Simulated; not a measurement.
Ti2CrSe4, space group C2/m: site moment.

Level of theory: PBEsol with U = 3 eV on Ti d and U = 3.5 eV on Cr d; plane-wave spin-polarised DFT, collinear, default PAW files, self-consistent single point. Run with cutoff 420 eV, 4×8×6 k-mesh, Fermi-Dirac occupations, smearing width 0.02 eV, search for lower states off, initial order antiferro q=(1/2,1/2,0) +-+--+, supercell matrix ([2, 0, 0], [1, 1, 0], [0, 0, 1]), start orbitals matrices of the lowest run so far, PAW set soft 2, starting moments on Cr and Ti, summing to 0 μB. The program's warnings: filled band counts differ across k points. Functional: PBEsol with U = 3 eV on Ti d and U = 3.5 eV on Cr d. The state is antiferromagnetic and need not be the lowest. The cell is a computed entry of a database, at its computed volume; whether it is the phase that this substance takes at low temperature was not checked, so the results belong to this structure alone. The program's own search for lower states was off in the run that this rests on. This state has no gap, for one spin at least. Whether the real crystal is a metal was not checked: correlation or a distortion that this level or cell lacks can open a gap in such compounds, and a U can create order in a metal.

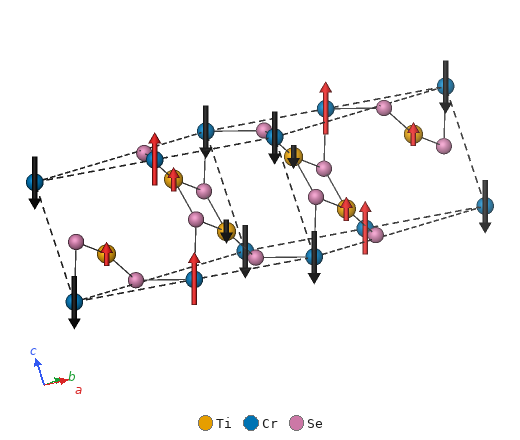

Site moment as arrows, the longest 3.55 μB. Up and down stand for the sign. Arrows give size and sign along the axis of quantisation, drawn up and down the page. Each arrow also spans its atom, so small moments look longer than they are. The two directions have two colours. Bonds to atoms that aren't drawn are left out. Some periodic images of atoms are drawn too.

Question: Describe the result.

Of the site moment by atom, the largest in size is -3.55 μB, on Cr5. Opposed moments of equal size cancel, so the cell has no net moment. Symmetry leaves 4 kinds of site among the 14 atoms, and equivalent atoms carry values of equal size.

The run (SCF, PBEsol+U, spin-polarised, Ti2CrSe4, 14 atoms, k-mesh 4×8×6, cutoff 420 eV) took 80 s on 4 threads of Intel Xeon 6975P-C (Granite Rapids), shared host.

[Hosts, paths, dates, database ids (printed as entryN), source tags and the programs' standing remarks are cut or masked in the printed files.]

[Where a cell is said to come from a database of computed structures, the database is the Materials Project.]
